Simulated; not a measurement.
```xyz
5
Lattice="3.8202 0.0003 0.0000 -0.0003 3.8202 0.0000 0.0000 0.0000 17.8630" Properties=species:S:1:pos:R:3 pbc="T T T"
Sn    3.8196    3.8203    4.0001
O     3.8198    1.9102    5.1815
O     1.9096    3.8201    5.1815
Sn    1.9097    1.9100    6.3630
B     2.8646    3.3427    7.9923
```

A point of a scan over the structure, not its minimum; not relaxed (largest force 0.5 eV/Å); PAW files of the earlier set (soft_1); spin-polarised.

These are results of DFT PBE+D3(BJ), scalar-relativistic, plane waves, PAW, not measurements.

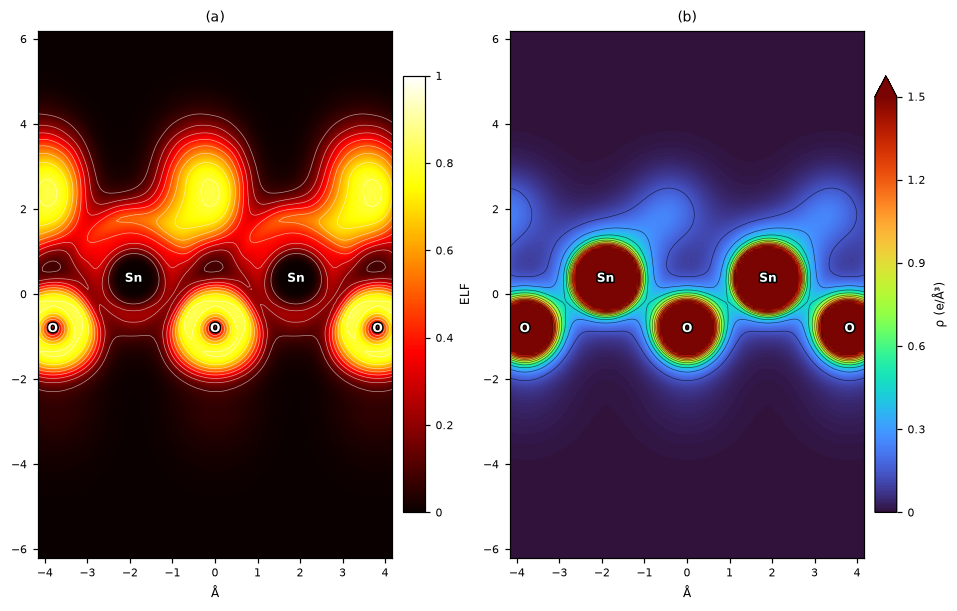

Sn$_{2}$BO$_{2}$ (slab). (a) ELF; (b) valence electron density on the (100) plane of the calculation cell, a cut from vacuum to vacuum.

The density is the valence pseudo-density of a PAW calculation; it isn't the true density close to the nuclei.

> Describe what can be read from this map.

The section cuts through O and Sn sites.
Sn–O (2.25 Å): the density is about 0.45 e/Å³ at the midpoint; the ELF peaks at about 0.85 in the valence shell of O, 0.6 Å from its nucleus, and is about 0.25 at the midpoint: no shared electron pair shows on this line.
The density dies away to nearly zero in the vacuum.

> Does the calculation give a band gap?

It is metallic or semimetallic at this level of theory: no gap opens.

Run time: the PBE+D3(BJ) relaxation behind this (5 atoms in its input) took 2.1 min of wall time on one thread of AMD EPYC 7R43 (Zen 3), with a peak memory of 0.66 GiB. The command was `dft run input.yaml --threads 1 --pin off --max-ram 3072MiB --backend cpu --events-out ev --progress --plain --runs-dir out`. The host was shared with other jobs. The program was a development build.
